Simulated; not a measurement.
# Cr_Al (0) in a 72-atom cell of AlN (P6_3mc), part 2 of 2

Aim: the structure, spin and electronic states of Cr_Al in AlN (P6_3mc) with charge 0. The model is a cell of 72 host atoms with 1 Al taken out and 1 Cr put in.

Plane-wave PAW DFT, r2SCAN; relaxation and single points of a defect supercell.

So far: The starting structure; Relaxing the atoms, r2SCAN.

### Step 3. Levels and charges at this geometry

Level of this step: plane-wave PAW DFT, r2SCAN; single point of a neutral defect supercell on the structure relaxed with r2SCAN; PAW set soft_1.

Defect states can disperse in a cell of this size, so the energy is taken again at a 2×2×2 shifted mesh, on the relaxed structure. This run also reports how far each state near the gap is spread, and the spin density at the nuclei.

The sampling is now a 2×2×2 shifted mesh.

File q0_M1.point/input.yaml:

```yaml
crystal:
  checkpoint: "../q0_M1.relax.run"
  host: checkpoint
basis:
  ecutwfc: 500
  xc_grid: 2
hamiltonian:
  xc: r2scan
  pseudopotentials: { kind: paw, paw: { folder: soft_1 } }
kpoints:
  mp_grid: { grid: [2, 2, 2], shift: [0.5, 0.5, 0.5] }
magnetization:
  spin_polarized: true
  initial_magnetization: 1
  spin_locking: { lock_magnetization: hard }
scf:
  occupations: { method: fermi_dirac, width: 0.01 }
  max_iter: 80
output:
  forces: true
  eigenvalues: true
  charged_corrections:
    epsilon: [4.49, 4.49, 4.72]
    static_epsilon: [8.15, 8.15, 9.65]
    defect_position: [0.444444, 0.555556, 0.499602]
  eigenstates: { localisation: true }
  populations: true
  efg: {}
  band_densities: [{ bands: [v1, v1] }, { bands: [c1, c1] }]
  write_density: true
  write_potential: true
  volumetric_format: npy
  elf: true
checkpoint:
  read: "../q0_M1.relax.run"
  write: "../q0_M1.point.run"
  compress: false
  write_wavefunctions: false
  write_every: 100000
```

Run with:

```
dft run input.yaml --threads 4 --pin off --max-ram 15073MiB --backend cpu --events-out ev --progress --plain --runs-dir out
```

Numbers of over 12 decimals in the logs are rounded to 6 here.

Output:

```text
[...]
crystal.checkpoint: the structure is that of <dir>, a `relax` run, at its step 8: its result, under r2scan at a charge of 0 e; 72 atoms read, 1 with a starting moment; crystal.structure_sha256 for this input is
[...]
Crystal: 72 atoms, lattice volume = 748.907 Å³
Basis set: ecut = 500 eV, 18913 PW (Γ), exchange–correlation on 144×144×150 points (8 copies of the dense FFT grid, shifted against one another)
Bands: 222, of which v1, the nominal top of the filled ones, is band 150 counted from 1 (149 counted from 0)
Symmetry: 1 space group operations
[...]
k-points: 4 of 8 (time reversal used)
[...]
Stability of the state it starts from, as read at its close in the collinear treatment: not read, because the mixer in use, unlike msr1, does not test its closes by its own steps (another_mixer); its run was given moments
Starting moments: Σ|m| = 1 μB on 1 of 72 sites; this step starts from the density that it was given
[...]
SCF iter  11: F=-36263.720108 eV  HF=-36263.720108 eV  |F-HF|=6.56e-8  |Δ(HF+E_count)|=   2.39e-6  Δρ=2.25e-6 (↑2.25e-6 ↓1.82e-6)  dr2=4.26e-8  dr2_τ=8.62e-10  dr2_m=3.49e-9  M=1.000 μB ∫|m|=1.816 μB  ethr=3.34e-11  ⟨swp⟩=11.9  Hψ=10867  notcnv=0
SCF 1 converged in 11 iterations: F = -36263.720108 eV  dr2 = 4.26e-8
[...]
this state was not tested for a lower state beside it, because the mixer in use, unlike msr1, does not test its closes by its own steps (another_mixer; see scf.mixing.algorithm and scf.lower_state_search)
SCF converged after 11 iterations
Magnetization: 1.0000 μB (150.0000 up, 149.0000 down)
Absolute magnetization: 2.0310 μB (∫|ρ↑−ρ↓|, with the PAW one-centre terms)
[...]
Per-site moments (μB) at R_I (Å): [(-3.150375932889159e-6, 0.777263), (0.000676715, 0.769766), (-0.00149919, 0.777717), [... 69 left out ...]
Free energy (F): -36263.720108 eV
[...]
Internal energy: -36263.720108 eV  (E = F + TS)
E sigma→0 (E₀):  -36263.720108 eV
Fermi energy:    10.368522 (↑ 9.895986, ↓ 10.422829) eV
[...]
--- Forces (eV/Å), atoms counted from 1 ---
  atom   1  Al     0.03387262    -0.01491769    -0.03086023
  atom   2  Al     0.00450636     0.00348329    -0.00186155
  [... 6 atoms left out ...]
  atom   9  Al     0.02558960    -0.02252583    -0.02884102
  [... 1 atom left out ...]
  atom  11  N      0.01918882    -0.00036013     0.01773975
  [... 1 atom left out ...]
  atom  13  Al     0.04508398    -0.01163377    -0.02117028
  [... 20 atoms left out ...]
  atom  34  Cr    -0.07254389     0.04348487    -0.07678770
  atom  35  N      0.07880251    -0.04200547     0.04240175
  atom  36  N     -0.04824959     0.02766068     0.02965525
  atom  37  Al     0.02076078    -0.01411226    -0.01812559
  [... 2 atoms left out ...]
  atom  40  N     -0.02592820     0.00988892     0.05307825
  [... 2 atoms left out ...]
  atom  43  N      0.00377535    -0.01877756     0.01630368
  [... 1 atom left out ...]
  atom  45  Al     0.02560238    -0.02931545    -0.01541393
  [... 27 atoms left out ...]
  max |Σ_I F_I| component: 1.67e-2 eV/Å
--- PAW observables at the nuclei: V_zz in 10²¹ V/m², potentials from the cell's mean, atoms counted from 1 ---
  [... 16 lines on atoms farther from the defect left out ...]
  atom   9  Al V_zz =    +0.469472   η = 0.6325   by run symmetry: allowed
            electrostatic potential = -1230.967154 V   contact ρ = 10108.210290 e/Å³   contact ρ_s (e/Å³): all electrons +0.009838, valence +0.009533
  [... 2 lines on atoms farther from the defect left out ...]
  atom  11  N  V_zz =    +0.601808   η = 0.7742   by run symmetry: allowed
[...]
atom  13  Al V_zz =    +0.710778   η = 0.1974   by run symmetry: allowed
[...]
atom  34  Cr V_zz =    -6.782228   η = 0.6745   by run symmetry: allowed
[...]
atom  35  N  V_zz =    +0.550816   η = 0.7047   by run symmetry: allowed
[...]
atom  36  N  V_zz =    +0.465149   η = 0.0288   by run symmetry: allowed
[...]
atom  37  Al V_zz =    +0.546196   η = 0.0435   by run symmetry: allowed
[...]
atom  40  N  V_zz =    +1.220186   η = 0.7467   by run symmetry: allowed
[...]
atom  43  N  V_zz =    +0.596894   η = 0.7817   by run symmetry: allowed
[...]
atom  45  Al V_zz =    +0.721860   η = 0.2003   by run symmetry: allowed
[...]
--- Band table (eV; the first three rows and the last of 8) ---
[...]
[... further k-points left out ...]
--- Löwdin populations: 72 sites ---
  site symbol       q [e]    m [muB]
     0     Al      1.8639     0.0000
     1     Al      1.8800    -0.0028
  [... 6 atoms left out ...]
     8     Al      1.8821    -0.0013
  [... 1 atom left out ...]
    10      N      6.0156    -0.0148
  [... 1 atom left out ...]
    12     Al      1.8790    -0.0027
  [... 20 atoms left out ...]
    33     Cr     12.9245     1.0142
    34      N      5.9688     0.0560
    35      N      6.0644    -0.0005
    36     Al      1.8791     0.0017
  [... 2 atoms left out ...]
    39      N      5.9804    -0.0335
  [... 2 atoms left out ...]
    42      N      6.0165    -0.0161
  [... 1 atom left out ...]
    44     Al      1.8790    -0.0028
  [... 27 atoms left out ...]
  spilling = 0.008166 (of n_electrons = 299.000000)
--- Band densities, each state counted as filled ---
  window                                       electrons  max residual (eV)  cut levels
  bands: [v1, v1]                    1.000000 + 1.000000             1.4e-4           0
  bands: [c1, c1]                    1.000000 + 1.000000             3.0e-4           0
```

The job ended after 4.2 min (4 threads of Arm Neoverse V1, shared host; peak memory 4.7 GiB).

Under r2SCAN at a 2×2×2 shifted mesh the largest force component on this structure is 0.08 eV/Å.

States next to the filling edge at the first k-point, on the run's own zero (eigenstates.tsv). The participation number counts the atoms that a state is spread over, of 72; bands count from 0.

```
spin  band  energy (eV)  occupation  participation  largest share on  share
down   143        6.456        1.00           40.9               N51   0.05
down   144        6.613        1.00           43.9               N23   0.04
down   145        6.639        1.00           36.5               N36   0.07
down   146        6.680        1.00           38.1               N19   0.05
down   147        6.785        1.00           43.7               N51   0.04
down   148        9.846        1.00            2.0              Cr34   0.70
down   149       10.936        0.00            2.6              Cr34   0.61
down   150       11.336        0.00            2.0              Cr34   0.71
down   151       11.493        0.00            2.0              Cr34   0.70
down   152       11.737        0.00            2.1              Cr34   0.68
down   153       13.043        0.00           67.1               Al1   0.02
  up   144        6.610        1.00           43.6               N23   0.04
  up   145        6.630        1.00           36.1               N36   0.07
  up   146        6.671        1.00           37.8               N19   0.05
  up   147        6.778        1.00           43.7               N51   0.04
  up   148        8.555        1.00            1.9              Cr34   0.71
  up   149        8.948        1.00            1.9              Cr34   0.72
  up   150       10.834        0.00            2.5              Cr34   0.62
  up   151       10.914        0.00            2.4              Cr34   0.63
  up   152       11.214        0.00            2.4              Cr34   0.63
  up   153       13.043        0.00           67.2               Al1   0.02
  up   154       13.089        0.00           63.9              Al38   0.03
```

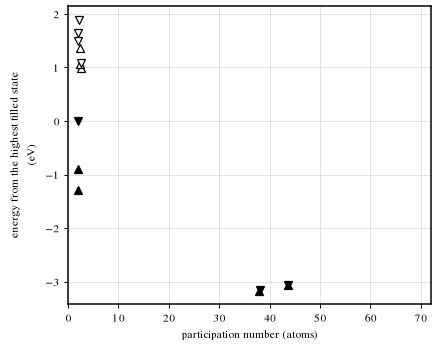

States next to the filling edge at the first k-point: energy against spread. Filled marks are occupied, open marks empty; triangles up and down are the spins.

Under r2SCAN at the first k-point of a 2×2×2 shifted mesh, the highest filled state is spin down, spread over 2 of 72 atoms, and the lowest empty one, 0.99 eV above it, is spin up, spread over 2 of 72 atoms.

Valence electrons by atom (Löwdin), nearest atoms first, with the excess over far atoms of the same element, which can also hold differences between inequivalent host sites (the log counts sites from 0):

```
atom  distance from the centre (Å)  electrons  excess
Cr34                          0.07     12.924       -
 N40                          1.92      5.980  -0.089
 N35                          1.95      5.969  -0.100
 N11                          1.96      6.016  -0.053
 N43                          1.96      6.016  -0.052
 N36                          3.06      6.064  -0.005
Al13                          3.07      1.879   0.015
Al45                          3.07      1.879   0.015
```

The largest moments in the atoms' spheres: Cr34 0.84, N35 0.04, N40 -0.03, N43 -0.01, N11 0.00, N51 0.00 μB.

Contact couplings A = (2/3) μ0 ge μB gN μN ρs / (2S h), for each element's most abundant magnetic isotope:

```
atom  isotope  distance from the centre (Å)  contact spin density (e/Å³)  A (MHz)
Al58     27Al                          3.12                        0.156     27.0
Al26     27Al                          3.12                        0.156     27.0
Cr34     53Cr                          0.07                       -0.498     18.7
Al33     27Al                          3.10                        0.106     18.3
Al45     27Al                          3.07                      -0.0848    -14.6
Al13     27Al                          3.07                      -0.0819    -14.2
Al10     27Al                          3.12                       0.0700     12.1
Al42     27Al                          3.12                       0.0691     11.9
 Al2     27Al                          3.12                       0.0689     11.9
Al66     27Al                          3.12                       0.0668     11.5
```

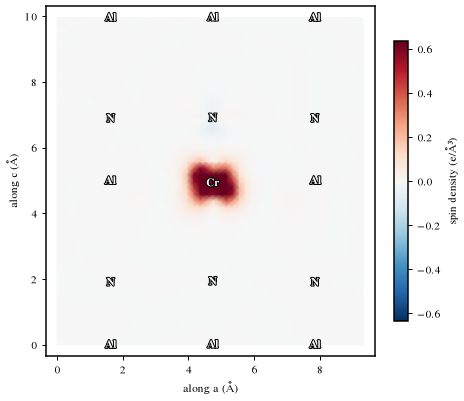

Spin density in the ac plane at fractional y = 0.556, through the centre, with atoms of Al and N and Cr within 0.45 Å of it.

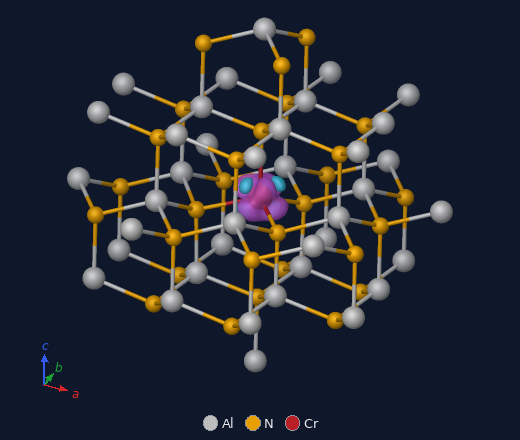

Surfaces of spin density = ±0.27 e/Å³, which hold about 50 % of the integral of its size. The two colours are the two signs. Atoms within 5.5 Å of the centre are drawn.

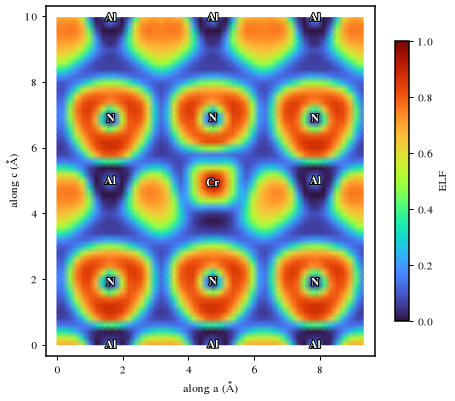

ELF in the ac plane at fractional y = 0.556, through the centre, with atoms of Al and N and Cr within 0.45 Å of it. It is the smooth field of the valence electrons, not physical close to the nuclei.

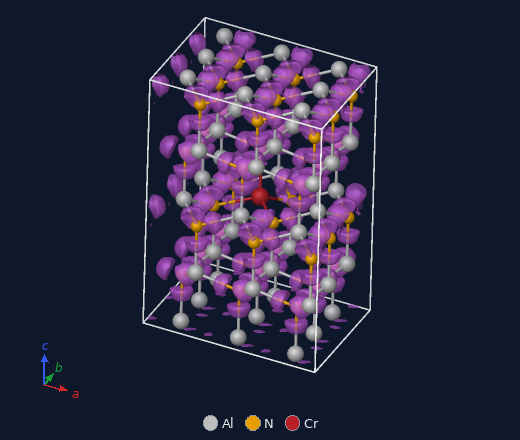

Surface of ELF = 0.83.

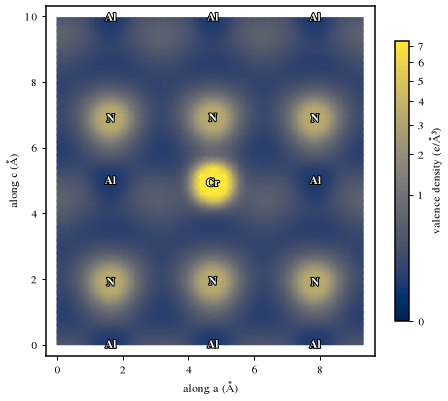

Valence density in the ac plane at fractional y = 0.556, through the centre, with atoms of Al and N and Cr within 0.45 Å of it. It is the smooth field of the valence electrons, not physical close to the nuclei. The colour scale is stretched toward low values.

From the caveats of place-levels on the r2SCAN run of this state at a 2×2×2 shifted mesh, each cut to its opening words:

- charge 0 (1 μB): flagged: stability check not made

### Step 4. Outcome

| Quantity | Value |
| --- | --- |
| charge | 0 |
| total moment | 1.00 μB, locked in the input |
| energy over the lowest state of this charge, uncorrected | 0.73 eV |
| energy gained in the first finished relaxation of this state as set up | 2.10 eV, from the randomly displaced start |
| largest displacement from the ideal sites | 0.08 Å |
| neighbours of Cr34 | N 1.90, N 1.96, N 1.96, N 1.98, N 3.00, Al 3.03, Al 3.04, Al 3.04 Å |
| move of Cr34 off its site | 0.06 Å |
| highest filled state at the first k-point | spin down, spread over 2 of 72 atoms |
| lowest empty state at the first k-point | 0.99 eV above it, spin up, spread over 2 of 72 atoms |
| largest moment in an atom's sphere | 0.84 μB on Cr34 |
| largest contact hyperfine coupling | 27 MHz (27Al, Al58) |

What this shows: At charge 0 the cell relaxes by 2.10 eV from its start (a figure that depends in part on that start) in its first finished relaxation; after the last one (r2SCAN) atoms stand up to 0.08 Å from the ideal sites; at the first k-point the highest filled state is spread over 2 of 72 atoms and the lowest empty one lies 0.99 eV above it. place-levels (r2SCAN) holds charge 0 at 3 μB (lowest) and 1 μB (0.73 eV over the lowest), and puts (+1/0) at 2.25 eV and (0/−1) at 3.34 eV above the valence top, with a gap of 4.88 eV. Another run of this charge, with another spin or start, lies 0.73 eV lower under r2SCAN at a 2×2×2 shifted mesh, so this is not the ground state. The energy fell by 2.104 eV from the randomly displaced start; against the sites as typed, N11 ends farthest off, by 0.08 Å, once the mean shift is taken out. Limits: r2SCAN makes the gap too small and tends to spread out bound carriers.

[Logs are printed without paths, hosts, clocks, repeated set-up lines and the standing remarks that a program may print on its own settings, such as how far it seeks lower states.]

[Hosts, paths, dates, database ids (printed as entryN), source tags and the programs' standing remarks are cut or masked in the printed files.]

[A defect's name tells the site on which it was built; relaxed atoms can leave that site.]

[For some hosts the program warned that the k-mesh of the response run may be too coarse for force constants and the static dielectric constant; such warnings are not shown here.]
